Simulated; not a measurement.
**The substitutional impurity K_Al in Al2O3 (R-3c) at charge +1**

One charge state (+1) of a substitutional impurity in Al2O3 (R-3c), run in a cell of 80 host atoms with 1 Al taken out and 1 K put in.

Program: an electronic-structure code. Level of theory: plane-wave PAW DFT, PBEsol; relaxation and single points of a defect supercell at fixed charge in a uniform background. Results are calculated unless marked as measured.

### 1. Set-up

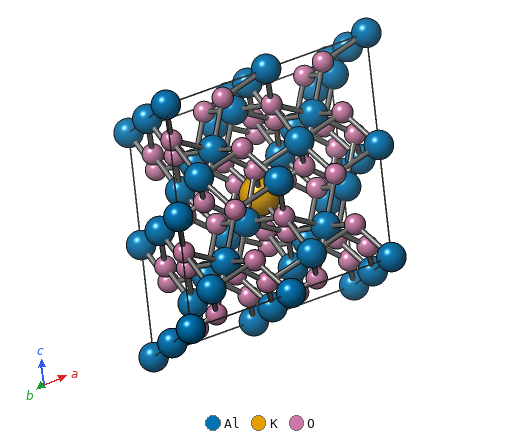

The cell as given, slightly off an axis (aluminium blue, potassium orange, oxygen pink). Bonds to atoms that aren't drawn are left out. Some periodic images of atoms are drawn too.

The cell holds 80 atoms: 31 Al, 1 K and 48 O. Cell: a = 10.278 Å, b = 10.278 Å, c = 10.278 Å, α = 55.3°, β = 55.3°, γ = 55.3°. It derives from Al2O3 (space group R-3c). Nearest the centre at fractional (0.426, 0.426, 0.426): K2 at 0.00 Å, O49 at 1.86 Å, O20 at 1.86 Å, O26 at 1.86 Å, O47 at 1.97 Å, O25 at 1.97 Å, O18 at 1.97 Å, Al1 at 2.66 Å. The cell carries charge +1.

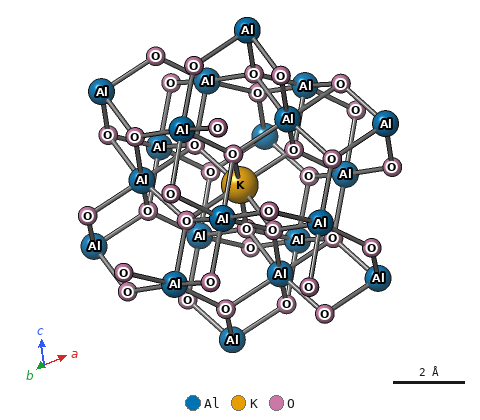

The atoms within 5 Å of the centre.

Coordinates:

```xyz
80
Lattice="4.7733 2.7559 8.6752 -4.7733 2.7559 8.6752 0.0000 -5.5117 8.6752" Properties=species:S:1:pos:R:3 pbc="T T T"
Al    0.0000    0.0000    8.4317
K     0.0000    0.0000   11.0876
Al    0.0000    0.0000    1.9253
Al    0.0000    0.0000    4.5811
O     0.9268   -1.3779    5.4220
O     1.6567    0.1137    7.5908
O    -1.6567   -0.1137    5.4220
O     0.7299    1.4916    5.4220
O    -0.7299   -1.4916    7.5908
O    -0.9268    1.3779    7.5908
Al    0.0000   -2.7559   12.7694
Al    0.0000   -2.7559   15.4252
Al    0.0000   -2.7559    6.2629
Al    0.0000   -2.7559    8.9188
O     0.9268   -4.1338    9.7597
O     1.6567   -2.6422   11.9285
O    -1.6567   -2.8696    9.7597
O     0.7299   -1.2642    9.7597
O    -0.7299   -4.2475   11.9285
O    -0.9268   -1.3779   11.9285
Al   -2.3867    1.3779   12.7694
Al   -2.3867    1.3779   15.4252
Al   -2.3867    1.3779    6.2629
Al   -2.3867    1.3779    8.9188
O    -1.4598    0.0000    9.7597
O    -0.7299    1.4916   11.9285
O    -4.0434    1.2642    9.7597
O    -1.6567    2.8696    9.7597
O    -3.1166   -0.1137   11.9285
O    -3.3135    2.7559   11.9285
Al   -2.3867   -1.3779   17.1070
Al   -2.3867   -1.3779   19.7628
Al   -2.3867   -1.3779   10.6005
Al   -2.3867   -1.3779   13.2564
O    -1.4598   -2.7559   14.0973
O    -0.7299   -1.2642   16.2661
O    -4.0434   -1.4916   14.0973
O    -1.6567    0.1137   14.0973
O    -3.1166   -2.8696   16.2661
O    -3.3135    0.0000   16.2661
Al    2.3867    1.3779   12.7694
Al    2.3867    1.3779   15.4252
Al    2.3867    1.3779    6.2629
Al    2.3867    1.3779    8.9188
O     3.3135    0.0000    9.7597
O     4.0434    1.4916   11.9285
O     0.7299    1.2642    9.7597
O     3.1166    2.8696    9.7597
O     1.6567   -0.1137   11.9285
O     1.4598    2.7559   11.9285
Al    2.3867   -1.3779   17.1070
Al    2.3867   -1.3779   19.7628
Al    2.3867   -1.3779   10.6005
Al    2.3867   -1.3779   13.2564
O     3.3135   -2.7559   14.0973
O     4.0434   -1.2642   16.2661
O     0.7299   -1.4916   14.0973
O     3.1166    0.1137   14.0973
O     1.6567   -2.8696   16.2661
O     1.4598    0.0000   16.2661
Al    0.0000    2.7559   17.1070
Al    0.0000    2.7559   19.7628
Al    0.0000    2.7559   10.6005
Al    0.0000    2.7559   13.2564
O     0.9268    1.3779   14.0973
O     1.6567    2.8696   16.2661
O    -1.6567    2.6422   14.0973
O     0.7299    4.2475   14.0973
O    -0.7299    1.2642   16.2661
O    -0.9268    4.1338   16.2661
Al    0.0000    0.0000   21.4446
Al    0.0000    0.0000   24.1004
Al    0.0000    0.0000   14.9382
Al    0.0000    0.0000   17.5940
O     0.9268   -1.3779   18.4349
O     1.6567    0.1137   20.6037
O    -1.6567   -0.1137   18.4349
O     0.7299    1.4916   18.4349
O    -0.7299   -1.4916   20.6037
O    -0.9268    1.3779   20.6037
```

The host's dielectric constants go in as inputs: (3.29, 3.29, 3.26) for the electrons alone, (9.66, 9.66, 11.75) with the ions, from a response run on this crystal (DFPT, PBEsol) at that run's own cell.

The cell's shortest repeat is 9.5 Å.

The run is spin-polarised, with the moment locked to 1 μB.

### 2. Relaxing the atoms, PBEsol

Each atom starts 0.05 Å or so off its site in a random direction: a symmetric start keeps its symmetry, and would miss off-centre moves and Jahn–Teller distortions. Forces are taken at one point at (¼, ¼, ¼). The cell holds 1 electron fewer than the neutral one, with a uniform background that keeps it neutral on the whole. The electron count is odd, so at least one spin is unpaired; this run locks the moment at 1 μB.

File qp1_M1.relax/input.yaml:

```yaml
crystal:
  lattice:
    - [2.38665266, 1.37793456, 4.33762254]
    - [-2.38665266, 1.37793456, 4.33762254]
    - [0.0, -2.75586912, 4.33762254]
  atoms:
    - { symbol: Al, position: [0.6479532, 0.6479532, 0.6479532] }
    - { symbol: Al, position: [0.8520468, 0.8520468, 0.8520468] }
    - { symbol: Al, position: [0.1479532, 0.1479532, 0.1479532] }
    - { symbol: Al, position: [0.3520468, 0.3520468, 0.3520468] }
    - { symbol: O, position: [0.44416831, 0.05583169, 0.75] }
    - { symbol: O, position: [0.94416831, 0.25, 0.55583169] }
    - { symbol: O, position: [0.05583169, 0.75, 0.44416831] }
    - { symbol: O, position: [0.75, 0.44416831, 0.05583169] }
    - { symbol: O, position: [0.25, 0.55583169, 0.94416831] }
    - { symbol: O, position: [0.55583169, 0.94416831, 0.25] }
  supercell: [2, 2, 2]
  defects: [{ substitution: { at: 1, symbol: K } }]
total_charge: 1
basis:
  ecutwfc: 420
  xc_grid: 2
hamiltonian:
  xc: pbesol
  pseudopotentials: { kind: paw, paw: { folder: soft_1 }, xc_functional: pbe }
kpoints:
  mp_grid: { grid: [1, 1, 1], shift: [0.25, 0.25, 0.25] }
magnetization:
  spin_polarized: true
  initial_magnetization: 1
  spin_locking: { lock_magnetization: hard }
scf:
  occupations: { method: fixed }
  max_iter: 60
output:
  forces: true
  charged_corrections: { epsilon: [3.29, 3.29, 3.26], static_epsilon: [9.66, 9.66, 11.75] }
relax:
  f_tol: 0.02
  max_steps: 80
  random_displacement: { amplitude: 0.05, seed: 8387 }
checkpoint:
  write: "../qp1_M1.relax.run"
  compress: false
  write_wavefunctions: true
  write_every: 100000
```

Started as:

```bash
> dft run input.yaml --threads 4 --pin off --max-ram 7536MiB --backend cpu --events-out ev --progress --plain --runs-dir out
```

Numbers of over 12 decimals in the logs are rounded to 6 here.

The program printed:

```text
[... repeated set-up lines and file paths are left out, and long positions are rounded to six places ...]
Engine: dft, aarch64-unknown-linux-gnu
Pseudopotentials: kind: paw
Pseudopotential: Al, paw, valence charge 3, recommended cutoff 420 eV (normal), soft_1/Al.paw
Pseudopotential: K, paw, valence charge 9, recommended cutoff 420 eV (normal), soft_1/K.paw
Pseudopotential: O, paw, valence charge 6, recommended cutoff 420 eV (normal), soft_1/O.paw
Functional definition: PBEsol
  exchange = pbesol_x
  correlation = pbesol_c
Crystal: 80 atoms, lattice volume = 684.717 Å³
Basis set: ecut = 420 eV, 13355 PW (Γ), exchange–correlation on 144×144×144 points (8 copies of the dense FFT grid, shifted against one another)
Bands: 275, of which v1, the nominal top of the filled ones, is band 195 counted from 1 (194 counted from 0)
Symmetry: 1 space group operations
k-points: 1
Non-local potential: Al, projectors of the file, l = 0: 2, l = 1: 2, l = 2: 1
Non-local potential: K, projectors of the file, l = 0: 3, l = 1: 2, l = 2: 2
Non-local potential: O, projectors of the file, l = 0: 2, l = 1: 2, l = 2: 1
PAW form: soft (Blöchl's): semilocal exchange-correlation on the pseudo side does not see the compensation charge
PAW frozen core: Al, regenerated for the run's functional, and the local potential with it (the file was generated under x = pbe(κ = 0.804, μ = 0.219515), c = pbe(β = 0.066725))
PAW frozen core: K, regenerated for the run's functional, and the local potential with it (the file was generated under x = pbe(κ = 0.804, μ = 0.219515), c = pbe(β = 0.066725))
PAW frozen core: O, regenerated for the run's functional, and the local potential with it (the file was generated under x = pbe(κ = 0.804, μ = 0.219515), c = pbe(β = 0.066725))
PAW one-centre angular grid: Al, 110 points (default); XC on 64 Gauss nodes
PAW one-centre angular grid: K, 110 points (default); XC on 64 Gauss nodes
PAW one-centre angular grid: O, 110 points (default); XC on 64 Gauss nodes
Initial density: superposition of atomic densities (chi_scale 0.1, normalization cell, long waves kept (reshape's long-wave potential 0.20 eV rms))
Starting moments: Σ|m| = 1 μB on 80 of 80 sites
Initial wavefunctions: pseudopotential atomic-orbital guess
Functional: x = pbesol(κ = 0.804, μ = 0.123457), c = pbesol(β = 0.046)
SCF iter   1: F=—  HF=-44845.520067 eV  |F-HF|=—  |Δ(HF+E_count)|=         —  Δρ=6.24e-2 (↑6.24e-2 ↓6.20e-2)  dr2=1.29e2  dr2_m=6.97e-2  M=1.000 μB ∫|m|=1.007 μB  β_m=0.30  ethr=3.10e-3  ⟨swp⟩=5.0  Hψ=1694  notcnv=0  defer=156
preconditioner: auto → Resta (q_TF=auto, 2.483 Å⁻¹)  ε∞=3.4  [insulator: Δε(μ)=0.057 eV  Ē_g=18.169 eV  n_scr=174 (ndim 8)  ℏωp=27.9 eV  f_vac=0.000  ε∞_Penn≈3.4]
spin=Collinear: Resta preconditioning applied to the charge; magnetization (m = ρ↑ − ρ↓) channel mixes plain (no charge-response kernel on spin).
SCF iter   2: F=—  HF=-44820.328642 eV  |F-HF|=—  |Δ(HF+E_count)|=    2.52e1  Δρ=3.33e-2 (↑3.20e-2 ↓3.33e-2)  dr2=3.02e1  dr2_m=1.47e-1  M=1.000 μB ∫|m|=1.041 μB  β_m=0.40  ethr=3.10e-3  ⟨swp⟩=3.0  Hψ=965  notcnv=0  defer=157
SCF iter   3: F=—  HF=-44814.376199 eV  |F-HF|=—  |Δ(HF+E_count)|=    5.95e0  Δρ=2.78e-2 (↑2.46e-2 ↓2.78e-2)  dr2=1.78e1  dr2_m=2.02e-1  M=1.000 μB ∫|m|=1.072 μB  β_m=0.37  ethr=3.10e-3  ⟨swp⟩=3.0  Hψ=793  notcnv=0  defer=157
SCF iter   4: F=—  HF=-44812.991254 eV  |F-HF|=—  |Δ(HF+E_count)|=    1.38e0  Δρ=2.07e-2 (↑1.90e-2 ↓2.07e-2)  dr2=8.14e0  dr2_m=2.95e-1  M=1.000 μB ∫|m|=1.091 μB  β_m=0.36  ethr=3.10e-3  ⟨swp⟩=2.0  Hψ=575  notcnv=0  defer=155
SCF iter   5: F=—  HF=-44812.286220 eV  |F-HF|=—  |Δ(HF+E_count)|=   7.05e-1  Δρ=1.56e-2 (↑1.51e-2 ↓1.56e-2)  dr2=4.74e0  dr2_m=2.44e-1  M=1.000 μB ∫|m|=1.097 μB  β_m=0.33  ethr=2.09e-3  ⟨swp⟩=2.0  Hψ=405  notcnv=0  defer=157
SCF iter   6: F=—  HF=-44812.266185 eV  |F-HF|=—  |Δ(HF+E_count)|=   2.00e-2  Δρ=1.56e-2 (↑1.20e-2 ↓1.56e-2)  dr2=4.61e0  dr2_m=1.81e-1  M=1.000 μB ∫|m|=1.097 μB  β_m=0.28  ethr=1.22e-3  ⟨swp⟩=2.0  Hψ=572  notcnv=0  defer=156
SCF iter   7: F=—  HF=-44812.030230 eV  |F-HF|=—  |Δ(HF+E_count)|=   2.36e-1  Δρ=7.88e-3 (↑7.88e-3 ↓6.12e-3)  dr2=6.83e-1  dr2_m=1.34e-1  M=1.000 μB ∫|m|=1.482 μB  β_m=0.40  ethr=1.18e-3  ⟨swp⟩=2.0  Hψ=400  notcnv=0  defer=153
SCF iter   8: F=—  HF=-44812.107504 eV  |F-HF|=—  |Δ(HF+E_count)|=   7.73e-2  Δρ=7.95e-3 (↑5.25e-3 ↓7.95e-3)  dr2=8.54e-2  dr2_m=2.63e-1  M=1.000 μB ∫|m|=2.342 μB  β_m=0.70  ethr=1.76e-4  ⟨swp⟩=2.0  Hψ=598  notcnv=0  defer=157
SCF iter   9: F=—  HF=-44812.250423 eV  |F-HF|=—  |Δ(HF+E_count)|=   1.43e-1  Δρ=4.75e-3 (↑4.03e-3 ↓4.75e-3)  dr2=3.72e-2  dr2_m=1.11e-1  M=1.000 μB ∫|m|=2.686 μB  β_m=0.85  ethr=2.20e-5  ⟨swp⟩=3.0  Hψ=961  notcnv=0  defer=157
SCF iter  10: F=—  HF=-44812.337449 eV  |F-HF|=—  |Δ(HF+E_count)|=   8.70e-2  Δρ=3.81e-3 (↑2.30e-3 ↓3.81e-3)  dr2=1.78e-1  dr2_m=1.19e-2  M=1.000 μB ∫|m|=2.847 μB  β_m=0.63  ethr=9.55e-6  ⟨swp⟩=3.5  Hψ=1086  notcnv=0  defer=157
SCF iter  11: F=—  HF=-44812.308530 eV  |F-HF|=—  |Δ(HF+E_count)|=   2.89e-2  Δρ=1.61e-3 (↑9.04e-4 ↓1.61e-3)  dr2=1.90e-2  dr2_m=3.94e-3  M=1.000 μB ∫|m|=2.864 μB  β_m=0.56  ethr=9.55e-6  ⟨swp⟩=3.0  Hψ=797  notcnv=0  defer=157
SCF iter  12: F=—  HF=-44812.306588 eV  |F-HF|=—  |Δ(HF+E_count)|=   1.94e-3  Δρ=1.00e-3 (↑4.07e-4 ↓1.00e-3)  dr2=6.65e-3  dr2_m=1.38e-3  M=1.000 μB ∫|m|=2.859 μB  β_m=0.77  ethr=4.89e-6  ⟨swp⟩=2.0  Hψ=790  notcnv=0  defer=157
SCF iter  13: F=—  HF=-44812.305982 eV  |F-HF|=—  |Δ(HF+E_count)|=   6.06e-4  Δρ=3.38e-4 (↑2.35e-4 ↓3.38e-4)  dr2=1.18e-3  dr2_m=1.74e-4  M=1.000 μB ∫|m|=2.854 μB  β_m=0.65  ethr=1.71e-6  ⟨swp⟩=2.0  Hψ=943  notcnv=0  defer=157
SCF iter  14: F=—  HF=-44812.305803 eV  |F-HF|=—  |Δ(HF+E_count)|=   1.79e-4  Δρ=1.65e-4 (↑1.13e-4 ↓1.65e-4)  dr2=1.43e-4  dr2_m=9.53e-5  M=1.000 μB ∫|m|=2.856 μB  β_m=0.80  ethr=3.04e-7  ⟨swp⟩=2.0  Hψ=788  notcnv=0  defer=157
SCF iter  15: F=—  HF=-44812.305826 eV  |F-HF|=—  |Δ(HF+E_count)|=   2.33e-5  Δρ=9.61e-5 (↑6.25e-5 ↓9.61e-5)  dr2=1.01e-4  dr2_m=1.89e-5  M=1.000 μB ∫|m|=2.861 μB  β_m=0.73  ethr=3.68e-8  ⟨swp⟩=2.0  Hψ=787  notcnv=0  defer=157
SCF iter  16: F=—  HF=-44812.305824 eV  |F-HF|=—  |Δ(HF+E_count)|=   2.21e-6  Δρ=6.25e-5 (↑4.23e-5 ↓6.25e-5)  dr2=5.35e-5  dr2_m=5.97e-6  M=1.000 μB ∫|m|=2.860 μB  β_m=0.58  ethr=2.61e-8  ⟨swp⟩=2.0  Hψ=783  notcnv=0  defer=157
SCF iter  17: F=—  HF=-44812.305818 eV  |F-HF|=—  |Δ(HF+E_count)|=   6.27e-6  Δρ=1.52e-5 (↑9.99e-6 ↓1.52e-5)  dr2=2.19e-6  dr2_m=4.50e-7  M=1.000 μB ∫|m|=2.860 μB  β_m=0.56  ethr=2.57e-9  ⟨swp⟩=2.0  Hψ=1555  notcnv=0
[...]
[... the SCF cycles and remarks between the steps are left out from here to the last step ...]
relax step   2: F+E_penalty+E_count = -44816.75523283 eV  Δ(F+E_penalty+E_count) = -4.449e0 eV  max|allowed force component| = 2.887e0 eV/Å  Δτ_max = 0.1442 Å  (8 SCF iters, dr2 threshold 1.00e-4 eV, accepted)
relax step   3: F+E_penalty+E_count = -44819.01199236 eV  Δ(F+E_penalty+E_count) = -2.257e0 eV  max|allowed force component| = 1.901e0 eV/Å  Δτ_max = 0.2000 Å  (9 SCF iters, dr2 threshold 1.00e-4 eV, accepted)
relax step   4: F+E_penalty+E_count = -44819.33684648 eV  Δ(F+E_penalty+E_count) = -3.249e-1 eV  max|allowed force component| = 4.277e-1 eV/Å  Δτ_max = 0.2000 Å  (10 SCF iters, dr2 threshold 1.00e-4 eV, accepted)
relax step   5: F+E_penalty+E_count = -44819.41480463 eV  Δ(F+E_penalty+E_count) = -7.796e-2 eV  max|allowed force component| = 1.373e-1 eV/Å  Δτ_max = 0.0828 Å  (12 SCF iters, dr2 threshold 1.14e-5 eV, accepted)
relax step   6: F+E_penalty+E_count = -44819.33370549 eV  Δ(F+E_penalty+E_count) = +8.110e-2 eV  max|allowed force component| = 5.435e-1 eV/Å  Δτ_max = 0.1046 Å  (13 SCF iters, dr2 threshold 1.18e-6 eV, rejected (line search))
relax step   7: F+E_penalty+E_count = -44819.42805098 eV  Δ(F+E_penalty+E_count) = -1.325e-2 eV  max|allowed force component| = 7.201e-2 eV/Å  Δτ_max = 0.0255 Å  (16 SCF iters, accepted)
relax step   8: F+E_penalty+E_count = -44819.43054751 eV  Δ(F+E_penalty+E_count) = -2.497e-3 eV  max|allowed force component| = 4.409e-2 eV/Å  Δτ_max = 0.0062 Å  (10 SCF iters, dr2 threshold 5.34e-7 eV, accepted)
relax step   9: F+E_penalty+E_count = -44819.43142701 eV  Δ(F+E_penalty+E_count) = -8.795e-4 eV  max|allowed force component| = 1.247e-2 eV/Å  Δτ_max = 0.0059 Å  (10 SCF iters, dr2 threshold 5.35e-7 eV, accepted)
iter 1 solved again at ethr=6.06e-12 eV; its pass at ethr=3.10e-3 eV (dr2=2.36e-8 eV) is discarded
SCF iter   1: F=—  HF=-44819.431427 eV  |F-HF|=—  |Δ(HF+E_count)|=         —  Δρ=2.00e-6 (↑2.00e-6 ↓1.50e-6)  dr2=2.37e-8  dr2_m=1.40e-8  M=1.000 μB ∫|m|=2.597 μB  β_m=0.30  ethr=6.06e-12  ⟨swp⟩=1.0  Hψ=1250  notcnv=0  defer=153
iter 2 did not close the SCF: its close was put off for a magnetic moment that had not settled (scf_convergence_deferred on its scf_iter line)
SCF iter   2: F=-44819.431427 eV  HF=-44819.431427 eV  |F-HF|=4.45e-9  |Δ(HF+E_count)|=   1.62e-9  Δρ=1.51e-6 (↑8.96e-7 ↓1.51e-6)  dr2=1.09e-8  dr2_m=6.73e-9  M=1.000 μB ∫|m|=2.597 μB  β_m=0.36  ethr=6.06e-12  ⟨swp⟩=2.5  Hψ=949  notcnv=0
iter 3 did not close the SCF: its close was put off for a magnetic moment that had not settled (scf_convergence_deferred on its scf_iter line)
SCF iter   3: F=-44819.431427 eV  HF=-44819.431427 eV  |F-HF|=1.44e-8  |Δ(HF+E_count)|=   2.39e-9  Δρ=1.62e-6 (↑1.62e-6 ↓9.52e-7)  dr2=2.08e-8  dr2_m=7.63e-9  M=1.000 μB ∫|m|=2.597 μB  β_m=0.42  ethr=2.81e-12  ⟨swp⟩=1.0  Hψ=1338  notcnv=0
SCF iter   4: F=-44819.431427 eV  HF=-44819.431427 eV  |F-HF|=1.27e-9  |Δ(HF+E_count)|=   1.98e-9  Δρ=5.44e-7 (↑2.70e-7 ↓5.44e-7)  dr2=1.82e-9  dr2_m=7.74e-10  M=1.000 μB ∫|m|=2.597 μB  ethr=2.81e-12  ⟨swp⟩=1.0  Hψ=1340  notcnv=0
SCF 10 converged in 4 iterations: F = -44819.431427 eV  dr2 = 1.82e-9
relax step  10: F+E_penalty+E_count = -44819.43142703 eV  Δ(F+E_penalty+E_count) = -1.543e-8 eV  max|allowed force component| = 1.252e-2 eV/Å  Δτ_max = 0.0000 Å  (4 SCF iters, accepted)
NSCF: frozen V_eff on 1 k-points
the band table was solved once a step of the walk had ended and its energy, with any forces and stress, was formed, with the checks that follow a solve (2792 applications of the Hamiltonian). They found nothing against the state; [...]
SCF converged after 4 iterations
Magnetization: 1.0000 μB (195.0000 up, 194.0000 down)
Absolute magnetization: 2.6036 μB (∫|ρ↑−ρ↓|, with the PAW one-centre terms)
Spin contamination: 0.6725 ħ² per cell (⟨S²⟩ above its minimum at these occupations)
Per-site moments (μB) at R_I (Å): [(-0.000390634, 0.782908), (0.031172, 0.892100), (-3.329126534021787e-5, 0.765925), [... 77 left out ...]
Free energy (F): -44819.431427 eV
Harris-Foulkes:  -44819.431427 eV  (|F-HF|=1.27e-9)
Internal energy: -44819.431427 eV  (E = F + TS)
E sigma→0 (E₀):  -44819.431427 eV
Fermi energy:    7.734535 (↑ 7.706614, ↓ 7.734535) eV
--- Per-component energies (eV) ---
  E_band       = 415.287866
  E_kinetic    = 9317.890121
  E_local      = -15960.620529  (includes V_loc(G=0)·N_el)
  E_nonlocal   = 2836.441929
  E_hartree    = 6005.361934
  E_xc         = -4768.090435
  E_vxc        = -5538.330015  (∫ρ·V_xc dr)
  E_paw        = -22483.507694  (= ΣΔE_a)
  E_vpaw       = -2250.855456  (= ΣTr[D̂ρ^β])
  E_aug_tail   = 0.037858  (compensation charges beyond the density's cutoff)
  E_ewald      = -19769.339627
  E_core_change = 2.395016  (= ΣΔE_core)
  E_smearing   = -0.000000  (= −TS)
  E_closure    = 0.000000  (closes the sum)
  E_deformation_potential = 18.776233  (in the stress; not in F)
  Σ components = -44819.431427   (vs F -44819.431427, Δ=0.00e0)
--- Forces (eV/Å), atoms counted from 1 ---
  atom   1  Al    -0.00267639    -0.00839429     0.00312023
  atom   2  K     -0.00071702     0.00352629     0.00530673
  [... 15 atoms left out ...]
  atom  18  O     -0.00708827     0.00163335    -0.00008978
  [... 1 atom left out ...]
  atom  20  O     -0.00184245    -0.00131263    -0.01029654
  [... 4 atoms left out ...]
  atom  25  O      0.00283318     0.00662203    -0.00297004
  atom  26  O     -0.00009043     0.00821892    -0.00474268
  [... 20 atoms left out ...]
  atom  47  O      0.00093270    -0.00792273    -0.00171958
  [... 1 atom left out ...]
  atom  49  O      0.00501885    -0.00894900    -0.00515626
  [... 3 atoms left out ...]
  atom  53  Al    -0.00354908     0.00543291    -0.01251677
  [... 9 atoms left out ...]
  atom  63  Al    -0.00888589     0.00076750    -0.00419516
  [... 17 atoms left out ...]
  max |Σ_I F_I| component: 3.72e-5 eV/Å
--- Charged-cell corrections in eV (Makov–Payne, q = +1.000 e, ε = [9.660, 9.660, 11.750]) ---
  F (periodic)     = -44819.431427  (uncorrected; the corrections below are reported, never added to it)
  E_corr1          = +0.228800  (monopole, q²α_M/2ε̄L, of the cell on which ε is isotropic)
  F Makov-Payne    = -44819.202627  (F + E_corr1; no measured alignment; for a localised charge, not one spread in a band: unchecked)
  no potential alignment in this run, which stands beside a crystal: run the host's input off dft write-host-input, and read the two finished runs by dft place-levels (neither reads a slab, a wire or a sheet, whose cell leaves a vacuum)
--- Band table (eV) ---
  k-point 0 ↑: bands = ["-18.7844", "-11.5795", "-11.0581", "-11.0319", [... 267 left out ...] "20.5376", "20.5983", "20.6862", "20.7015"]
  k-point 0 ↓: bands = ["-18.7401", "-11.5520", "-11.0720", "-10.9199", [... 267 left out ...] "20.5471", "20.6046", "20.7024", "20.7110"]
--- Relaxed structure (10 steps of the walk, 9 accepted, 0 SCFs on fresh bases) ---
  F+E_penalty+E_count = -44819.43142703 eV   max|allowed force component| = 1.252e-2 eV/Å
  atoms:
    - { symbol: Al, position: [0.328987, 0.327887, 0.327816] }
    - { symbol: K, position: [0.441748, 0.442964, 0.446528] }
    [... 15 atoms left out ...]
    - { symbol: O, position: [0.377359, 0.205470, 0.530860] }
    [... 1 atom left out ...]
    - { symbol: O, position: [0.226451, 0.479165, 0.674251] }
    [... 4 atoms left out ...]
    - { symbol: O, position: [0.206827, 0.531367, 0.376338] }
    - { symbol: O, position: [0.478651, 0.671642, 0.229307] }
    [... 20 atoms left out ...]
    - { symbol: O, position: [0.531408, 0.376440, 0.206783] }
    [... 1 atom left out ...]
    - { symbol: O, position: [0.673398, 0.228423, 0.477612] }
    [... 3 atoms left out ...]
    - { symbol: Al, position: [0.572925, 0.068910, 0.573150] }
    [... 9 atoms left out ...]
    - { symbol: Al, position: [0.573835, 0.572285, 0.069705] }
    [... 17 atoms left out ...]
```

Wall time 4.3 min (4 threads of Arm Neoverse V1, shared host); peak memory 2.3 GiB.

[end of part 1 of 2]

[Logs are printed without paths, hosts, clocks, repeated set-up lines and the standing remarks that a program may print on its own settings, such as how far it seeks lower states.]

[Hosts, paths, dates, database ids (printed as entryN), source tags and the programs' standing remarks are cut or masked in the printed files.]

[A defect's name tells the site on which it was built; relaxed atoms can leave that site.]

[For some hosts the program warned that the k-mesh of the response run may be too coarse for force constants and the static dielectric constant; such warnings are not shown here.]
